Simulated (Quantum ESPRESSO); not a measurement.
**Band-structure run of Cu2Te (part 1 of 2)**

System: Cu2Te (P6/mmm, 6 atoms in the cell).
Method: Kohn-Sham DFT of a periodic cell, PBEsol, GBRV 1.5 PBEsol, no spin polarisation (Quantum ESPRESSO 7.5).

The structure derives from a Materials Project entry.

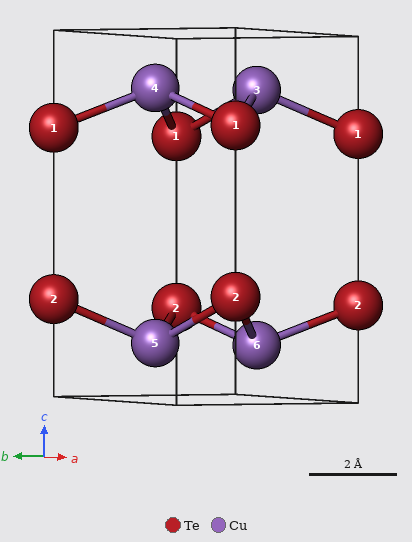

**Figure 1.** The input geometry (ball-and-stick view of the cell of the calculation, seen at an oblique angle; atoms are numbered from 1 in the order of the input). An atom can appear more than once, as a periodic image.

The input
```
&CONTROL
  calculation = 'scf'
  prefix = 'pwscf'
  outdir = './tmp'
  pseudo_dir = './pseudo'
  tprnfor = .true.
  tstress = .true.
  disk_io = 'low'
/
&SYSTEM
  ibrav = 0
  celldm(1) = 8
  nat = 6
  ntyp = 2
  ecutwfc = 56
  ecutrho = 448
  nbnd = 57
  occupations = 'smearing'
  smearing = 'fd'
  degauss = 0.00367493
/
&ELECTRONS
  conv_thr = 1.2d-09
  electron_maxstep = 120
  mixing_beta = 0.5
/
ATOMIC_SPECIES
Te   127.6000 te_pbesol_v1.uspp.F.UPF
Cu    63.5460 cu_pbesol_v1.2.uspp.F.UPF
CELL_PARAMETERS alat
  1.0166760170840   0.0000000000000   0.0000000000000
 -0.5083380085302   0.8804672582034   0.0000000000000
  0.0000000000000   0.0000000000000   2.0133796449434
ATOMIC_POSITIONS crystal
Te     0.0000000000    0.0000000000    0.7338120000
Te     0.0000000000    0.0000000000    0.2661880000
Cu     0.6666666667    0.3333333333    0.8480460000
Cu     0.3333333333    0.6666666667    0.8480460000
Cu     0.3333333333    0.6666666667    0.1519540000
Cu     0.6666666667    0.3333333333    0.1519540000
K_POINTS automatic
7 7 3 0 0 0
```

File bands.in
```
&CONTROL
  calculation = 'bands'
  prefix = 'pwscf'
  outdir = './tmp'
  pseudo_dir = './pseudo'
  disk_io = 'low'
  verbosity = 'high'
/
&SYSTEM
  ibrav = 0
  celldm(1) = 8
  nat = 6
  ntyp = 2
  ecutwfc = 56
  ecutrho = 448
  nbnd = 57
  occupations = 'smearing'
  smearing = 'fd'
  degauss = 0.00367493
/
&ELECTRONS
  conv_thr = 1d-08
  electron_maxstep = 120
  mixing_beta = 0.5
  diago_full_acc = .true.
  startingwfc = 'random'
/
ATOMIC_SPECIES
Te   127.6000 te_pbesol_v1.uspp.F.UPF
Cu    63.5460 cu_pbesol_v1.2.uspp.F.UPF
CELL_PARAMETERS alat
  1.0166760170840   0.0000000000000   0.0000000000000
 -0.5083380085302   0.8804672582034   0.0000000000000
  0.0000000000000   0.0000000000000   2.0133796449434
ATOMIC_POSITIONS crystal
Te     0.0000000000    0.0000000000    0.7338120000
Te     0.0000000000    0.0000000000    0.2661880000
Cu     0.6666666667    0.3333333333    0.8480460000
Cu     0.3333333333    0.6666666667    0.8480460000
Cu     0.3333333333    0.6666666667    0.1519540000
Cu     0.6666666667    0.3333333333    0.1519540000
K_POINTS crystal
60
 0.0000000000  0.0000000000  0.0000000000 1
 0.0625000000  0.0000000000  0.0000000000 1
 0.1250000000  0.0000000000  0.0000000000 1
 0.1875000000  0.0000000000  0.0000000000 1
 0.2500000000  0.0000000000  0.0000000000 1
 0.3125000000  0.0000000000  0.0000000000 1
 0.3750000000  0.0000000000  0.0000000000 1
 0.4375000000  0.0000000000  0.0000000000 1
 0.5000000000  0.0000000000  0.0000000000 1
 0.4583333333  0.0833333333  0.0000000000 1
 0.4166666667  0.1666666667  0.0000000000 1
 0.3750000000  0.2500000000  0.0000000000 1
 0.3333333333  0.3333333333  0.0000000000 1
 0.3000000000  0.3000000000  0.0000000000 1
 0.2666666667  0.2666666667  0.0000000000 1
 0.2333333333  0.2333333333  0.0000000000 1
 0.2000000000  0.2000000000  0.0000000000 1
 0.1666666667  0.1666666667  0.0000000000 1
 0.1333333333  0.1333333333  0.0000000000 1
 0.1000000000  0.1000000000  0.0000000000 1
 0.0666666667  0.0666666667  0.0000000000 1
 0.0333333333  0.0333333333  0.0000000000 1
 0.0000000000  0.0000000000  0.0000000000 1
 0.0000000000  0.0000000000  0.1666666667 1
 0.0000000000  0.0000000000  0.3333333333 1
 0.0000000000  0.0000000000  0.5000000000 1
 0.0555555556  0.0000000000  0.5000000000 1
 0.1111111111  0.0000000000  0.5000000000 1
 0.1666666667  0.0000000000  0.5000000000 1
 0.2222222222  0.0000000000  0.5000000000 1
 0.2777777778  0.0000000000  0.5000000000 1
 0.3333333333  0.0000000000  0.5000000000 1
 0.3888888889  0.0000000000  0.5000000000 1
 0.4444444444  0.0000000000  0.5000000000 1
 0.5000000000  0.0000000000  0.5000000000 1
 0.4666666667  0.0666666667  0.5000000000 1
 0.4333333333  0.1333333333  0.5000000000 1
 0.4000000000  0.2000000000  0.5000000000 1
 0.3666666667  0.2666666667  0.5000000000 1
 0.3333333333  0.3333333333  0.5000000000 1
 0.3030303030  0.3030303030  0.5000000000 1
 0.2727272727  0.2727272727  0.5000000000 1
 0.2424242424  0.2424242424  0.5000000000 1
 0.2121212121  0.2121212121  0.5000000000 1
 0.1818181818  0.1818181818  0.5000000000 1
 0.1515151515  0.1515151515  0.5000000000 1
 0.1212121212  0.1212121212  0.5000000000 1
 0.0909090909  0.0909090909  0.5000000000 1
 0.0606060606  0.0606060606  0.5000000000 1
 0.0303030303  0.0303030303  0.5000000000 1
 0.0000000000  0.0000000000  0.5000000000 1
 0.5000000000  0.0000000000  0.5000000000 1
 0.5000000000  0.0000000000  0.3750000000 1
 0.5000000000  0.0000000000  0.2500000000 1
 0.5000000000  0.0000000000  0.1250000000 1
 0.5000000000  0.0000000000  0.0000000000 1
 0.3333333333  0.3333333333  0.0000000000 1
 0.3333333333  0.3333333333  0.1666666667 1
 0.3333333333  0.3333333333  0.3333333333 1
 0.3333333333  0.3333333333  0.5000000000 1
```

Hardware: 2 threads of Arm Neoverse V2, 24 GiB of memory available, shared host.

Launched with:
```bash
OMP_NUM_THREADS=1 mpirun -n 2 pw.x -nk 2 -in pw.in > pw.out
OMP_NUM_THREADS=1 mpirun -n 2 pw.x -nk 2 -in bands.in > bands.out
```

The program's output
```
This program is part of the open-source Quantum ESPRESSO suite
     for quantum simulation of materials; please cite
         "P. Giannozzi et al., J. Phys.:Condens. Matter 21 395502 (2009);
         "P. Giannozzi et al., J. Phys.:Condens. Matter 29 465901 (2017);
         "P. Giannozzi et al., J. Chem. Phys. 152 154105 (2020);
          URL
     in publications or presentations arising from this work. More details at

     Message from routine setup:
     using ibrav=0 with symmetry is DISCOURAGED, use correct ibrav instead

     K-points division:     npool     =       2
     Subspace diagonalization in iterative solution of the eigenvalue problem:
     a serial algorithm will be used

     G-vector sticks info
     --------------------
     sticks:   dense  smooth     PW     G-vecs:    dense   smooth      PW
     Sum        2053    1027    295               147925    52259    7823

     Using Slab Decomposition

     bravais-lattice index     =            0
     lattice parameter (alat)  =       8.0000  a.u.
     unit-cell volume          =     922.7657 (a.u.)^3
     number of atoms/cell      =            6
     number of atomic types    =            2
     number of electrons       =        88.00
     number of Kohn-Sham states=           57
     kinetic-energy cutoff     =      56.0000  Ry
     charge density cutoff     =     448.0000  Ry
     scf convergence threshold =      1.2E-09
     mixing beta               =       0.5000
     number of iterations used =            8  plain     mixing
     Exchange-correlation= SLA  PW   PSX  PSC
                           (   1   4  10   8   0   0   0)

     celldm(1)=   8.000000  celldm(2)=   0.000000  celldm(3)=   0.000000
     celldm(4)=   0.000000  celldm(5)=   0.000000  celldm(6)=   0.000000

     crystal axes: (cart. coord. in units of alat)
               a(1) = (   1.016676   0.000000   0.000000 )
               a(2) = (  -0.508338   0.880467   0.000000 )
               a(3) = (   0.000000   0.000000   2.013380 )

     reciprocal axes: (cart. coord. in units 2 pi/alat)
               b(1) = (  0.983598  0.567880 -0.000000 )
               b(2) = (  0.000000  1.135761  0.000000 )
               b(3) = (  0.000000 -0.000000  0.496677 )

     PseudoPot. # 1 for Te read from file:
     te_pbesol_v1.uspp.F.UPF
     Pseudo is Ultrasoft + core correction, Zval =  6.0
     Generated by new atomic code, or converted to UPF format
     Using radial grid of  891 points,  5 beta functions with:
                l(1) =   0
                l(2) =   0
                l(3) =   1
                l(4) =   1
                l(5) =   2
     Q(r) pseudized with  6 coefficients,  rinner =    1.800   1.800   1.800
                                                       1.800   1.800

     PseudoPot. # 2 for Cu read from file:
     cu_pbesol_v1.2.uspp.F.UPF
     Pseudo is Ultrasoft + core correction, Zval = 19.0
     Generated by new atomic code, or converted to UPF format
     Using radial grid of  867 points,  6 beta functions with:
                l(1) =   0
                l(2) =   0
                l(3) =   1
                l(4) =   1
                l(5) =   2
                l(6) =   2
     Q(r) pseudized with  8 coefficients,  rinner =    1.150   1.150   1.150
                                                       1.150   1.150

     atomic species   valence    mass     pseudopotential
     Te                6.00   127.60000     Te( 1.00)
     Cu               19.00    63.54600     Cu( 1.00)

     24 Sym. Ops., with inversion, found

   Cartesian axes

     site n.     atom                  positions (alat units)
         1        Te     tau(   1) = (   0.0000000   0.0000000   1.4774421  )
         2        Te     tau(   2) = (   0.0000000   0.0000000   0.5359375  )
         3        Cu     tau(   3) = (   0.5083380   0.2934891   1.7074386  )
         4        Cu     tau(   4) = (  -0.0000000   0.5869782   1.7074386  )
         5        Cu     tau(   5) = (  -0.0000000   0.5869782   0.3059411  )
         6        Cu     tau(   6) = (   0.5083380   0.2934891   0.3059411  )

     number of k points=    16  Fermi-Dirac smearing, width (Ry)=  0.0037
                       cart. coord. in units 2pi/alat
        k(    1) = (   0.0000000   0.0000000   0.0000000), wk =   0.0136054
        k(    2) = (   0.0000000   0.0000000   0.1655591), wk =   0.0272109
        k(    3) = (   0.0000000   0.1622515   0.0000000), wk =   0.0816327
        k(    4) = (   0.0000000   0.1622515   0.1655591), wk =   0.1632653
        k(    5) = (   0.0000000   0.3245030   0.0000000), wk =   0.0816327
        k(    6) = (   0.0000000   0.3245030   0.1655591), wk =   0.1632653
        k(    7) = (   0.0000000   0.4867545   0.0000000), wk =   0.0816327
        k(    8) = (   0.0000000   0.4867545   0.1655591), wk =   0.1632653
        k(    9) = (   0.1405139   0.2433773   0.0000000), wk =   0.0816327
        k(   10) = (   0.1405139   0.2433773   0.1655591), wk =   0.1632653
        k(   11) = (   0.1405139   0.4056288   0.0000000), wk =   0.1632653
        k(   12) = (   0.1405139   0.4056288   0.1655591), wk =   0.3265306
        k(   13) = (   0.1405139   0.5678803   0.0000000), wk =   0.0816327
        k(   14) = (   0.1405139   0.5678803   0.1655591), wk =   0.1632653
        k(   15) = (   0.2810279   0.4867545   0.0000000), wk =   0.0816327
        k(   16) = (   0.2810279   0.4867545   0.1655591), wk =   0.1632653

     Dense  grid:   147925 G-vectors     FFT dimensions: (  60,  60, 120)

     Smooth grid:    52259 G-vectors     FFT dimensions: (  40,  40,  80)

     Initial potential from superposition of free atoms

     starting charge      83.9996, renormalised to      88.0000
     Starting wfcs are   60 randomized atomic wfcs

     Self-consistent Calculation

     iteration #  1     ecut=    56.00 Ry     beta= 0.50
     Davidson diagonalization with overlap
     ethr =  1.00E-02,  avg # of iterations =  4.4

     total energy              =   -1655.44942100 Ry
     estimated scf accuracy    <      20.04425750 Ry

     iteration #  2     ecut=    56.00 Ry     beta= 0.50
     Davidson diagonalization with overlap
     ethr =  1.00E-02,  avg # of iterations =  3.0

     total energy              =   -1663.98147497 Ry
     estimated scf accuracy    <      34.97446244 Ry

     iteration #  3     ecut=    56.00 Ry     beta= 0.50
     Davidson diagonalization with overlap
     ethr =  1.00E-02,  avg # of iterations =  2.1

     total energy              =   -1666.72252888 Ry
     estimated scf accuracy    <       4.16403748 Ry

     iteration #  4     ecut=    56.00 Ry     beta= 0.50
     Davidson diagonalization with overlap
     ethr =  4.73E-03,  avg # of iterations =  1.4

     total energy              =   -1667.05033787 Ry
     estimated scf accuracy    <       1.20817519 Ry

     iteration #  5     ecut=    56.00 Ry     beta= 0.50
     Davidson diagonalization with overlap
     ethr =  1.37E-03,  avg # of iterations =  1.1

     total energy              =   -1666.87722994 Ry
     estimated scf accuracy    <       1.31418225 Ry

     iteration #  6     ecut=    56.00 Ry     beta= 0.50
     Davidson diagonalization with overlap
     ethr =  1.37E-03,  avg # of iterations =  1.0

     total energy              =   -1666.93412031 Ry
     estimated scf accuracy    <       0.46514381 Ry

     iteration #  7     ecut=    56.00 Ry     beta= 0.50
     Davidson diagonalization with overlap
     ethr =  5.29E-04,  avg # of iterations =  1.1

     total energy              =   -1666.87594252 Ry
     estimated scf accuracy    <       0.45667181 Ry

     iteration #  8     ecut=    56.00 Ry     beta= 0.50
     Davidson diagonalization with overlap
     ethr =  5.19E-04,  avg # of iterations =  1.4

     total energy              =   -1666.93341834 Ry
     estimated scf accuracy    <       0.24916800 Ry

     iteration #  9     ecut=    56.00 Ry     beta= 0.50
     Davidson diagonalization with overlap
     ethr =  2.83E-04,  avg # of iterations =  2.8

     total energy              =   -1666.82069533 Ry
     estimated scf accuracy    <       0.53126534 Ry

     iteration # 10     ecut=    56.00 Ry     beta= 0.50
     Davidson diagonalization with overlap
     ethr =  2.83E-04,  avg # of iterations =  2.0

     total energy              =   -1666.87155351 Ry
     estimated scf accuracy    <       0.06332891 Ry

     iteration # 11     ecut=    56.00 Ry     beta= 0.50
     Davidson diagonalization with overlap
     ethr =  7.20E-05,  avg # of iterations =  2.1

     total energy              =   -1666.85721441 Ry
     estimated scf accuracy    <       0.09783558 Ry

     iteration # 12     ecut=    56.00 Ry     beta= 0.50
     Davidson diagonalization with overlap
     ethr =  7.20E-05,  avg # of iterations =  1.0

     total energy              =   -1666.85149834 Ry
     estimated scf accuracy    <       0.04267933 Ry

     iteration # 13     ecut=    56.00 Ry     beta= 0.50
     Davidson diagonalization with overlap
     ethr =  4.85E-05,  avg # of iterations =  2.1

     total energy              =   -1666.84497420 Ry
     estimated scf accuracy    <       0.01803198 Ry

     iteration # 14     ecut=    56.00 Ry     beta= 0.50
     Davidson diagonalization with overlap
     ethr =  2.05E-05,  avg # of iterations =  3.8

     total energy              =   -1666.84660158 Ry
     estimated scf accuracy    <       0.00048091 Ry

     iteration # 15     ecut=    56.00 Ry     beta= 0.50
     Davidson diagonalization with overlap
     ethr =  5.46E-07,  avg # of iterations =  6.4

     total energy              =   -1666.84677226 Ry
     estimated scf accuracy    <       0.00016024 Ry

     iteration # 16     ecut=    56.00 Ry     beta= 0.50
     Davidson diagonalization with overlap
     ethr =  1.82E-07,  avg # of iterations =  2.0

     total energy              =   -1666.84677994 Ry
     estimated scf accuracy    <       0.00002924 Ry

     iteration # 17     ecut=    56.00 Ry     beta= 0.50
     Davidson diagonalization with overlap
     ethr =  3.32E-08,  avg # of iterations =  2.0

     total energy              =   -1666.84678098 Ry
     estimated scf accuracy    <       0.00001300 Ry

     iteration # 18     ecut=    56.00 Ry     beta= 0.50
     Davidson diagonalization with overlap
     ethr =  1.48E-08,  avg # of iterations =  1.0

     total energy              =   -1666.84678081 Ry
     estimated scf accuracy    <       0.00000304 Ry

     iteration # 19     ecut=    56.00 Ry     beta= 0.50
     Davidson diagonalization with overlap
     ethr =  3.45E-09,  avg # of iterations =  2.0

     total energy              =   -1666.84678082 Ry
     estimated scf accuracy    <       0.00000068 Ry
```

The PBEsol band structure behind this (6 atoms in its input) took 6.2 min of wall time on 2 MPI ranks of Arm Neoverse V2. The machine was shared with other jobs.
